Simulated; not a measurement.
## The interstitial B_i (void) in MgF2 (P4_2/mnm) at charge +2

How does the lattice of MgF2 (P4_2/mnm) respond to B_i (void) at charge +2, and which states lie at the filling edge? The model is a cell of 72 host atoms with 1 B put in.

Program: an electronic-structure code. Level of theory: plane-wave PAW DFT, PBEsol; relaxation and single points of a defect supercell at fixed charge in a uniform background. Results are calculated unless marked as measured.

## Step 1: Starting point

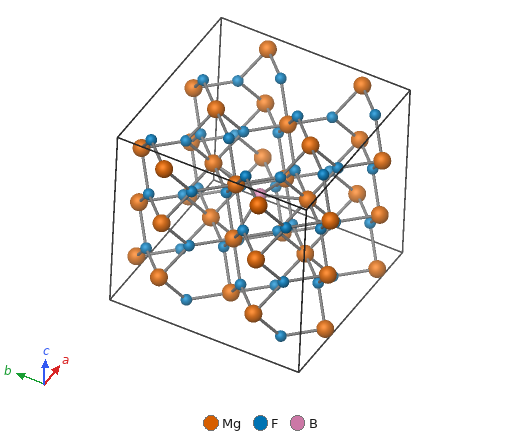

Start, viewed from a free direction; magnesium orange, fluorine blue, boron pink. Some periodic images of atoms are drawn too.

The cell holds 73 atoms: 24 Mg, 48 F and 1 B. Cell: a = 9.279 Å, b = 9.279 Å, c = 9.191 Å, α = 90.0°, β = 90.0°, γ = 90.0°. It derives from MgF2 (space group P4_2/mnm). Nearest the centre at fractional (0.000, 0.250, 0.250): B73 at 0.00 Å, F6 at 1.84 Å, F45 at 1.84 Å, F40 at 1.84 Å, F11 at 1.84 Å, Mg26 at 2.44 Å, Mg8 at 2.44 Å, Mg37 at 2.44 Å. The cell carries charge +2.

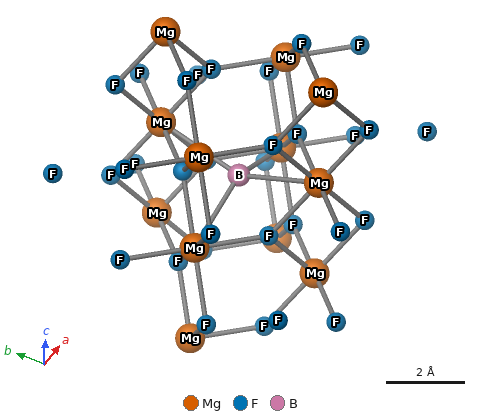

The atoms within 5 Å of the centre. Bonds to atoms that aren't drawn are left out.

As a file:

```xyz
73
Lattice="9.2787 0.0000 0.0000 0.0000 9.2787 0.0000 0.0000 0.0000 9.1909" Properties=species:S:1:pos:R:3 pbc="T T T"
Mg    2.3197    2.3197    1.5318
Mg    0.0000    0.0000    0.0000
F     3.2315    3.2315    0.0000
F     3.7276    0.9118    1.5318
F     1.4079    1.4079    0.0000
F     0.9118    3.7276    1.5318
Mg    2.3197    2.3197    4.5955
Mg    0.0000    0.0000    3.0636
F     3.2315    3.2315    3.0636
F     3.7276    0.9118    4.5955
F     1.4079    1.4079    3.0636
F     0.9118    3.7276    4.5955
Mg    2.3197    2.3197    7.6591
Mg    0.0000    0.0000    6.1273
F     3.2315    3.2315    6.1273
F     3.7276    0.9118    7.6591
F     1.4079    1.4079    6.1273
F     0.9118    3.7276    7.6591
Mg    2.3197    6.9591    1.5318
Mg    0.0000    4.6394    0.0000
F     3.2315    7.8709    0.0000
F     3.7276    5.5512    1.5318
F     1.4079    6.0472    0.0000
F     0.9118    8.3669    1.5318
Mg    2.3197    6.9591    4.5955
Mg    0.0000    4.6394    3.0636
F     3.2315    7.8709    3.0636
F     3.7276    5.5512    4.5955
F     1.4079    6.0472    3.0636
F     0.9118    8.3669    4.5955
Mg    2.3197    6.9591    7.6591
Mg    0.0000    4.6394    6.1273
F     3.2315    7.8709    6.1273
F     3.7276    5.5512    7.6591
F     1.4079    6.0472    6.1273
F     0.9118    8.3669    7.6591
Mg    6.9591    2.3197    1.5318
Mg    4.6394    0.0000    0.0000
F     7.8709    3.2315    0.0000
F     8.3669    0.9118    1.5318
F     6.0472    1.4079    0.0000
F     5.5512    3.7276    1.5318
Mg    6.9591    2.3197    4.5955
Mg    4.6394    0.0000    3.0636
F     7.8709    3.2315    3.0636
F     8.3669    0.9118    4.5955
F     6.0472    1.4079    3.0636
F     5.5512    3.7276    4.5955
Mg    6.9591    2.3197    7.6591
Mg    4.6394    0.0000    6.1273
F     7.8709    3.2315    6.1273
F     8.3669    0.9118    7.6591
F     6.0472    1.4079    6.1273
F     5.5512    3.7276    7.6591
Mg    6.9591    6.9591    1.5318
Mg    4.6394    4.6394    0.0000
F     7.8709    7.8709    0.0000
F     8.3669    5.5512    1.5318
F     6.0472    6.0472    0.0000
F     5.5512    8.3669    1.5318
Mg    6.9591    6.9591    4.5955
Mg    4.6394    4.6394    3.0636
F     7.8709    7.8709    3.0636
F     8.3669    5.5512    4.5955
F     6.0472    6.0472    3.0636
F     5.5512    8.3669    4.5955
Mg    6.9591    6.9591    7.6591
Mg    4.6394    4.6394    6.1273
F     7.8709    7.8709    6.1273
F     8.3669    5.5512    7.6591
F     6.0472    6.0472    6.1273
F     5.5512    8.3669    7.6591
B     0.0000    2.3197    2.2977
```

The host's dielectric constants go in as inputs: (2.03, 2.03, 2.06) for the electrons alone, (5.73, 5.73, 4.84) with the ions, from a response run on this crystal (DFPT, PBEsol) at that run's own cell.

The cell's shortest repeat is 9.2 Å.

The run is spin-polarised, with the moment locked to 1 μB.

## Step 2: Relaxation, PBEsol

Random displacements of about 0.05 Å break the site symmetry at the start, so that the relaxation can reach a distorted minimum if there is one. Forces are taken at one point at (¼, ¼, ¼). The cell holds 2 electrons fewer than the neutral one, with a uniform background that keeps it neutral on the whole. The electron count is odd, so at least one spin is unpaired; this run locks the moment at 1 μB.

Contents of qp2_M1.relax/input.yaml:

```yaml
crystal:
  lattice:
    - [4.63936861, 0.0, 0.0]
    - [0.0, 4.63936861, 0.0]
    - [0.0, 0.0, 3.06364118]
  atoms:
    - { symbol: Mg, position: [0.5, 0.5, 0.5] }
    - { symbol: Mg, position: [0.0, 0.0, 0.0] }
    - { symbol: F, position: [0.69653738, 0.69653738, 0.0] }
    - { symbol: F, position: [0.80346262, 0.19653738, 0.5] }
    - { symbol: F, position: [0.30346262, 0.30346262, 0.0] }
    - { symbol: F, position: [0.19653738, 0.80346262, 0.5] }
  supercell: [2, 2, 3]
  defects: [{ interstitial: { symbol: B, position: [0.0, 0.25, 0.25] } }]
total_charge: 2
basis:
  ecutwfc: 420
  xc_grid: 2
hamiltonian:
  xc: pbesol
  pseudopotentials: { kind: paw, paw: { folder: soft_1 }, xc_functional: pbe }
kpoints:
  mp_grid: { grid: [1, 1, 1], shift: [0.25, 0.25, 0.25] }
magnetization:
  spin_polarized: true
  initial_magnetization: 1
  spin_locking: { lock_magnetization: hard }
scf:
  occupations: { method: fixed }
  max_iter: 100
output:
  forces: true
  charged_corrections: { epsilon: [2.03, 2.03, 2.06], static_epsilon: [5.73, 5.73, 4.84] }
relax:
  f_tol: 0.02
  max_steps: 80
  random_displacement: { amplitude: 0.05, seed: 8870 }
checkpoint:
  write: "../qp2_M1.relax.run"
  compress: false
  write_wavefunctions: true
  write_every: 100000
```

Launch:

```console
dft run input.yaml --threads 4 --pin off --max-ram 15073MiB --backend cpu --events-out ev --progress --plain --runs-dir out
```

Numbers of over 12 decimals in the logs are rounded to 6 here.

Output:

```text
[... repeated set-up lines and file paths are left out, and long positions are rounded to six places ...]
Engine: dft, aarch64-unknown-linux-gnu
Pseudopotentials: kind: paw
Pseudopotential: Mg, paw, valence charge 10, recommended cutoff 420 eV (normal), soft_1/Mg.paw
Pseudopotential: F, paw, valence charge 7, recommended cutoff 420 eV (normal), soft_1/F.paw
Pseudopotential: B, paw, valence charge 3, recommended cutoff 420 eV (normal), soft_1/B.paw
Functional definition: PBEsol
  exchange = pbesol_x
  correlation = pbesol_c
Crystal: 73 atoms, lattice volume = 791.292 Å³
Basis set: ecut = 420 eV, 15483 PW (Γ), exchange–correlation on 128×128×128 points (8 copies of the dense FFT grid, shifted against one another)
Bands: 362, of which v1, the nominal top of the filled ones, is band 289 counted from 1 (288 counted from 0)
Symmetry: 1 space group operations
k-points: 1
Non-local potential: Mg, projectors of the file, l = 0: 3, l = 1: 2, l = 2: 1
Non-local potential: F, projectors of the file, l = 0: 2, l = 1: 2, l = 2: 1
Non-local potential: B, projectors of the file, l = 0: 2, l = 1: 2, l = 2: 1
PAW form: soft (Blöchl's): semilocal exchange-correlation on the pseudo side does not see the compensation charge
PAW frozen core: Mg, regenerated for the run's functional, and the local potential with it (the file was generated under x = pbe(κ = 0.804, μ = 0.219515), c = pbe(β = 0.066725))
PAW frozen core: F, regenerated for the run's functional, and the local potential with it (the file was generated under x = pbe(κ = 0.804, μ = 0.219515), c = pbe(β = 0.066725))
PAW frozen core: B, regenerated for the run's functional, and the local potential with it (the file was generated under x = pbe(κ = 0.804, μ = 0.219515), c = pbe(β = 0.066725))
PAW one-centre angular grid: Mg, 110 points (default); XC on 64 Gauss nodes
PAW one-centre angular grid: F, 110 points (default); XC on 64 Gauss nodes
PAW one-centre angular grid: B, 110 points (default); XC on 64 Gauss nodes
Initial density: superposition of atomic densities (chi_scale 0.1, normalization cell, long waves kept (reshape's long-wave potential 0.27 eV rms))
Starting moments: Σ|m| = 1 μB on 73 of 73 sites
Initial wavefunctions: pseudopotential atomic-orbital guess
Functional: x = pbesol(κ = 0.804, μ = 0.123457), c = pbesol(β = 0.046)
SCF iter   1: F=—  HF=-84613.493576 eV  |F-HF|=—  |Δ(HF+E_count)|=         —  Δρ=6.17e-2 (↑5.82e-2 ↓6.17e-2)  dr2=7.89e1  dr2_m=2.54e-1  M=1.000 μB ∫|m|=1.058 μB  β_m=0.30  ethr=3.10e-3  ⟨swp⟩=5.0  Hψ=2136  notcnv=0  defer=140
preconditioner: auto → Resta (q_TF=auto, 2.588 Å⁻¹)  ε∞=3.0  [insulator: Δε(μ)=1.867 eV  Ē_g=18.237 eV  n_scr=250 (ndim 8)  ℏωp=25.9 eV  f_vac=0.004  ε∞_Penn≈3.0]
spin=Collinear: Resta preconditioning applied to the charge; magnetization (m = ρ↑ − ρ↓) channel mixes plain (no charge-response kernel on spin).
SCF iter   2: F=—  HF=-84595.541690 eV  |F-HF|=—  |Δ(HF+E_count)|=    1.80e1  Δρ=3.76e-2 (↑3.53e-2 ↓3.76e-2)  dr2=3.38e1  dr2_m=1.33e-1  M=1.000 μB ∫|m|=1.056 μB  β_m=0.52  ethr=3.10e-3  ⟨swp⟩=2.0  Hψ=1309  notcnv=0  defer=139
SCF iter   3: F=—  HF=-84585.462928 eV  |F-HF|=—  |Δ(HF+E_count)|=    1.01e1  Δρ=1.05e-2 (↑9.79e-3 ↓1.05e-2)  dr2=3.87e0  dr2_m=1.13e-2  M=1.000 μB ∫|m|=1.051 μB  β_m=0.61  ethr=3.10e-3  ⟨swp⟩=3.0  Hψ=1313  notcnv=0  defer=142
SCF iter   4: F=—  HF=-84584.485186 eV  |F-HF|=—  |Δ(HF+E_count)|=   9.78e-1  Δρ=3.57e-3 (↑3.35e-3 ↓3.57e-3)  dr2=3.19e-1  dr2_m=8.19e-4  M=1.000 μB ∫|m|=1.052 μB  β_m=0.67  ethr=6.72e-4  ⟨swp⟩=2.0  Hψ=1113  notcnv=0  defer=143
SCF iter   5: F=—  HF=-84584.463269 eV  |F-HF|=—  |Δ(HF+E_count)|=   2.19e-2  Δρ=1.70e-3 (↑1.70e-3 ↓1.63e-3)  dr2=6.50e-2  dr2_m=8.86e-5  M=1.000 μB ∫|m|=1.052 μB  β_m=0.64  ethr=5.53e-5  ⟨swp⟩=3.0  Hψ=1340  notcnv=0  defer=143
SCF iter   6: F=—  HF=-84584.461699 eV  |F-HF|=—  |Δ(HF+E_count)|=   1.57e-3  Δρ=5.86e-4 (↑5.19e-4 ↓5.86e-4)  dr2=6.77e-3  dr2_m=8.50e-5  M=1.000 μB ∫|m|=1.052 μB  β_m=0.80  ethr=1.13e-5  ⟨swp⟩=3.0  Hψ=977  notcnv=0  defer=143
SCF iter   7: F=—  HF=-84584.470271 eV  |F-HF|=—  |Δ(HF+E_count)|=   8.57e-3  Δρ=2.10e-4 (↑2.07e-4 ↓2.10e-4)  dr2=8.78e-4  dr2_m=2.50e-6  M=1.000 μB ∫|m|=1.051 μB  β_m=0.71  ethr=1.17e-6  ⟨swp⟩=2.0  Hψ=1161  notcnv=0  defer=143
SCF iter   8: F=—  HF=-84584.470339 eV  |F-HF|=—  |Δ(HF+E_count)|=   6.78e-5  Δρ=6.19e-5 (↑6.01e-5 ↓6.19e-5)  dr2=8.19e-5  dr2_m=4.76e-7  M=1.000 μB ∫|m|=1.051 μB  β_m=0.82  ethr=1.52e-7  ⟨swp⟩=2.0  Hψ=974  notcnv=0  defer=143
SCF iter   9: F=—  HF=-84584.470440 eV  |F-HF|=—  |Δ(HF+E_count)|=   1.01e-4  Δρ=3.10e-5 (↑3.07e-5 ↓3.10e-5)  dr2=1.82e-5  dr2_m=9.76e-8  M=1.000 μB ∫|m|=1.051 μB  β_m=0.70  ethr=1.42e-8  ⟨swp⟩=2.0  Hψ=1146  notcnv=0  defer=143
SCF iter  10: F=-84584.470439 eV  HF=-84584.470440 eV  |F-HF|=7.38e-7  |Δ(HF+E_count)|=   1.79e-7  Δρ=1.60e-5 (↑1.53e-5 ↓1.60e-5)  dr2=4.97e-6  dr2_m=3.49e-8  M=1.000 μB ∫|m|=1.051 μB  ethr=1.73e-9  ⟨swp⟩=4.0  Hψ=1968  notcnv=0
SCF 1 converged in 10 iterations: F = -84584.470439 eV  dr2 = 4.97e-6
  greatest PAW one-centre occupation: 1.000 electrons in one spin orbital (limit 2), on the Mg atom at site 13 (counted from 0), in its partial waves of l = 0
relax step   1: F+E_penalty+E_count = -84584.47043937 eV  Δ(F+E_penalty+E_count) = +0.000e0 eV  max|allowed force component| = 4.475e0 eV/Å  Δτ_max = 0.0000 Å  (10 SCF iters, dr2 threshold 1.00e-5 eV, accepted)
[... the SCF cycles and remarks between the steps are left out from here to the last step ...]
relax step   2: F+E_penalty+E_count = -84587.34406086 eV  Δ(F+E_penalty+E_count) = -2.874e0 eV  max|allowed force component| = 2.805e0 eV/Å  Δτ_max = 0.1161 Å  (6 SCF iters, dr2 threshold 1.00e-4 eV, accepted)
relax step   3: F+E_penalty+E_count = -84589.26128607 eV  Δ(F+E_penalty+E_count) = -1.917e0 eV  max|allowed force component| = 6.205e-1 eV/Å  Δτ_max = 0.1961 Å  (6 SCF iters, dr2 threshold 1.00e-4 eV, accepted)
relax step   4: F+E_penalty+E_count = -84589.62279517 eV  Δ(F+E_penalty+E_count) = -3.615e-1 eV  max|allowed force component| = 1.341e0 eV/Å  Δτ_max = 0.1045 Å  (7 SCF iters, dr2 threshold 2.41e-5 eV, accepted)
relax step   5: F+E_penalty+E_count = -84589.79747814 eV  Δ(F+E_penalty+E_count) = -1.747e-1 eV  max|allowed force component| = 2.418e0 eV/Å  Δτ_max = 0.1941 Å  (6 SCF iters, dr2 threshold 1.00e-4 eV, accepted)
relax step   6: F+E_penalty+E_count = -84590.06606644 eV  Δ(F+E_penalty+E_count) = -2.686e-1 eV  max|allowed force component| = 8.355e-1 eV/Å  Δτ_max = 0.0868 Å  (5 SCF iters, dr2 threshold 1.00e-4 eV, accepted)
relax step   7: F+E_penalty+E_count = -84590.54562701 eV  Δ(F+E_penalty+E_count) = -4.796e-1 eV  max|allowed force component| = 1.099e0 eV/Å  Δτ_max = 0.2000 Å  (6 SCF iters, dr2 threshold 8.33e-5 eV, accepted)
relax step   8: F+E_penalty+E_count = -84590.82317719 eV  Δ(F+E_penalty+E_count) = -2.776e-1 eV  max|allowed force component| = 5.904e-1 eV/Å  Δτ_max = 0.1946 Å  (6 SCF iters, dr2 threshold 1.00e-4 eV, accepted)
relax step   9: F+E_penalty+E_count = -84590.94642008 eV  Δ(F+E_penalty+E_count) = -1.232e-1 eV  max|allowed force component| = 3.627e-1 eV/Å  Δτ_max = 0.0734 Å  (5 SCF iters, dr2 threshold 1.00e-4 eV, accepted)
relax step  10: F+E_penalty+E_count = -84591.05534086 eV  Δ(F+E_penalty+E_count) = -1.089e-1 eV  max|allowed force component| = 3.250e-1 eV/Å  Δτ_max = 0.2000 Å  (6 SCF iters, dr2 threshold 3.80e-5 eV, accepted)
relax step  11: F+E_penalty+E_count = -84591.08919407 eV  Δ(F+E_penalty+E_count) = -3.385e-2 eV  max|allowed force component| = 8.656e-2 eV/Å  Δτ_max = 0.0677 Å  (5 SCF iters, dr2 threshold 3.99e-5 eV, accepted)
relax step  12: F+E_penalty+E_count = -84591.09553334 eV  Δ(F+E_penalty+E_count) = -6.339e-3 eV  max|allowed force component| = 7.605e-2 eV/Å  Δτ_max = 0.0530 Å  (6 SCF iters, dr2 threshold 5.32e-7 eV, accepted)
relax step  13: F+E_penalty+E_count = -84591.09752154 eV  Δ(F+E_penalty+E_count) = -1.988e-3 eV  max|allowed force component| = 3.924e-2 eV/Å  Δτ_max = 0.0170 Å  (5 SCF iters, dr2 threshold 4.10e-7 eV, accepted)
relax step  14: F+E_penalty+E_count = -84591.09761072 eV  Δ(F+E_penalty+E_count) = -8.917e-5 eV  max|allowed force component| = 1.460e-2 eV/Å  Δτ_max = 0.0068 Å  (5 SCF iters, dr2 threshold 4.10e-7 eV, accepted)
iter 1 solved again at ethr=1.72e-11 eV; its pass at ethr=3.10e-3 eV (dr2=9.92e-8 eV) is discarded
SCF iter   1: F=—  HF=-84591.097611 eV  |F-HF|=—  |Δ(HF+E_count)|=         —  Δρ=2.43e-6 (↑2.43e-6 ↓2.35e-6)  dr2=9.91e-8  dr2_m=1.38e-9  M=1.000 μB ∫|m|=1.026 μB  β_m=0.30  ethr=1.72e-11  ⟨swp⟩=1.0  Hψ=1756  notcnv=0  defer=138
SCF iter   2: F=-84591.097611 eV  HF=-84591.097611 eV  |F-HF|=1.82e-8  |Δ(HF+E_count)|=   1.43e-8  Δρ=1.70e-6 (↑1.70e-6 ↓1.66e-6)  dr2=5.40e-8  dr2_m=8.11e-10  M=1.000 μB ∫|m|=1.026 μB  ethr=1.72e-11  ⟨swp⟩=3.0  Hψ=1698  notcnv=0
SCF 15 converged in 2 iterations: F = -84591.097611 eV  dr2 = 5.40e-8
relax step  15: F+E_penalty+E_count = -84591.09761073 eV  Δ(F+E_penalty+E_count) = -1.048e-8 eV  max|allowed force component| = 1.460e-2 eV/Å  Δτ_max = 0.0000 Å  (2 SCF iters, accepted)
NSCF: frozen V_eff on 1 k-points
the band table was solved once a step of the walk had ended and its energy, with any forces and stress, was formed, with the checks that follow a solve (2996 applications of the Hamiltonian). They found nothing against the state; [...]
SCF converged after 2 iterations
Magnetization: 1.0000 μB (289.0000 up, 288.0000 down)
Absolute magnetization: 1.0266 μB (∫|ρ↑−ρ↓|, with the PAW one-centre terms)
Spin contamination: 0.0017 ħ² per cell (⟨S²⟩ above its minimum at these occupations)
Per-site moments (μB) at R_I (Å): [(0.00212386, 0.784102), (-2.2171105565875023e-5, 0.791724), (0.000301582, 0.784102), [... 70 left out ...]
Free energy (F): -84591.097611 eV
Harris-Foulkes:  -84591.097611 eV  (|F-HF|=1.82e-8)
Internal energy: -84591.097611 eV  (E = F + TS)
E sigma→0 (E₀):  -84591.097611 eV
Fermi energy:    6.274617 (↑ 6.274617, ↓ 2.398440) eV
--- Per-component energies (eV) ---
  E_band       = -9846.284630
  E_kinetic    = 11281.513118
  E_local      = -66299.561469  (includes V_loc(G=0)·N_el)
  E_nonlocal   = 8892.739716
  E_hartree    = 23187.080879
  E_xc         = -4324.922283
  E_vxc        = -5582.530544  (∫ρ·V_xc dr)
  E_paw        = -16547.830934  (= ΣΔE_a)
  E_vpaw       = -4512.636405  (= ΣTr[D̂ρ^β])
  E_aug_tail   = 0.029299  (compensation charges beyond the density's cutoff)
  E_ewald      = -40783.610591
  E_core_change = 3.464654  (= ΣΔE_core)
  E_smearing   = -0.000000  (= −TS)
  E_closure    = -0.000000  (closes the sum)
  E_deformation_potential = 26.007914  (in the stress; not in F)
  Σ components = -84591.097611   (vs F -84591.097611, Δ=0.00e0)
--- Forces (eV/Å), atoms counted from 1 ---
  atom   1  Mg     0.00548495    -0.00474268     0.00242342
  atom   2  Mg    -0.00005032    -0.00105316    -0.00011867
  [... 3 atoms left out ...]
  atom   6  F     -0.00157116    -0.00023961     0.00017990
  [... 1 atom left out ...]
  atom   8  Mg     0.00352441     0.01062752     0.00792649
  [... 2 atoms left out ...]
  atom  11  F      0.01072826     0.00354262    -0.00884479
  atom  12  F      0.00009507    -0.00067347    -0.00033123
  [... 13 atoms left out ...]
  atom  26  Mg    -0.00206398    -0.00408636     0.00570018
  [... 10 atoms left out ...]
  atom  37  Mg    -0.00476630    -0.00086375     0.00782342
  [... 2 atoms left out ...]
  atom  40  F     -0.00271548     0.00256774    -0.01305497
  [... 4 atoms left out ...]
  atom  45  F     -0.00159708     0.01079799    -0.00744985
  [... 27 atoms left out ...]
  atom  73  B     -0.01038740    -0.01460456     0.01403281
  max |Σ_I F_I| component: 1.19e-4 eV/Å
--- Charged-cell corrections in eV (Makov–Payne, q = +2.000 e, ε = [5.730, 5.730, 4.840]) ---
  F (periodic)     = -84591.097611  (uncorrected; the corrections below are reported, never added to it)
  E_corr1          = +1.627891  (monopole, q²α_M/2ε̄L, of the cell on which ε is isotropic)
  F Makov-Payne    = -84589.469720  (F + E_corr1; no measured alignment; for a localised charge, not one spread in a band: unchecked)
  no potential alignment in this run, which stands beside a crystal: run the host's input off dft write-host-input, and read the two finished runs by dft place-levels (neither reads a slab, a wire or a sheet, whose cell leaves a vacuum)
--- Band table (eV) ---
  k-point 0 ↑: bands = ["-68.8072", "-68.7489", "-68.4190", "-68.4088", [... 354 left out ...] "17.8866", "17.9403", "17.9884", "17.9958"]
  k-point 0 ↓: bands = ["-68.8070", "-68.7481", "-68.4183", "-68.4062", [... 354 left out ...] "17.8952", "17.9598", "17.9981", "18.0113"]
--- Relaxed structure (15 steps of the walk, 15 accepted, 0 SCFs on fresh bases) ---
  F+E_penalty+E_count = -84591.09761073 eV   max|allowed force component| = 1.460e-2 eV/Å
  atoms:
    - { symbol: Mg, position: [0.265003, 0.267030, 0.151074] }
    - { symbol: Mg, position: [0.012692, -0.009861, -0.008402] }
    [... 3 atoms left out ...]
    - { symbol: F, position: [0.124589, 0.434663, 0.169520] }
    [... 1 atom left out ...]
    - { symbol: Mg, position: [0.001611, -0.046068, 0.350947] }
    [... 2 atoms left out ...]
    - { symbol: F, position: [0.101730, 0.163784, 0.329514] }
    - { symbol: F, position: [0.103903, 0.408911, 0.493471] }
    [... 13 atoms left out ...]
    - { symbol: Mg, position: [0.013037, 0.524266, 0.334806] }
    [... 10 atoms left out ...]
    - { symbol: Mg, position: [0.714325, 0.252345, 0.151667] }
    [... 2 atoms left out ...]
    - { symbol: F, position: [0.903406, 0.104256, 0.190434] }
    [... 4 atoms left out ...]
    - { symbol: F, position: [0.895235, 0.315262, 0.315402] }
    [... 27 atoms left out ...]
    - { symbol: B, position: [-0.007259, 0.223522, 0.236127] }
```

Run time: 6.7 min. Hardware: 4 threads of Arm Neoverse V1, shared host; peak memory 3.2 GiB.

(Continued in part 2 of 2.)

[Logs are printed without paths, hosts, clocks, repeated set-up lines and the standing remarks that a program may print on its own settings, such as how far it seeks lower states.]

[Hosts, paths, dates, database ids (printed as entryN), source tags and the programs' standing remarks are cut or masked in the printed files.]

[A defect's name tells the site on which it was built; relaxed atoms can leave that site.]

[For some hosts the program warned that the k-mesh of the response run may be too coarse for force constants and the static dielectric constant; such warnings are not shown here.]
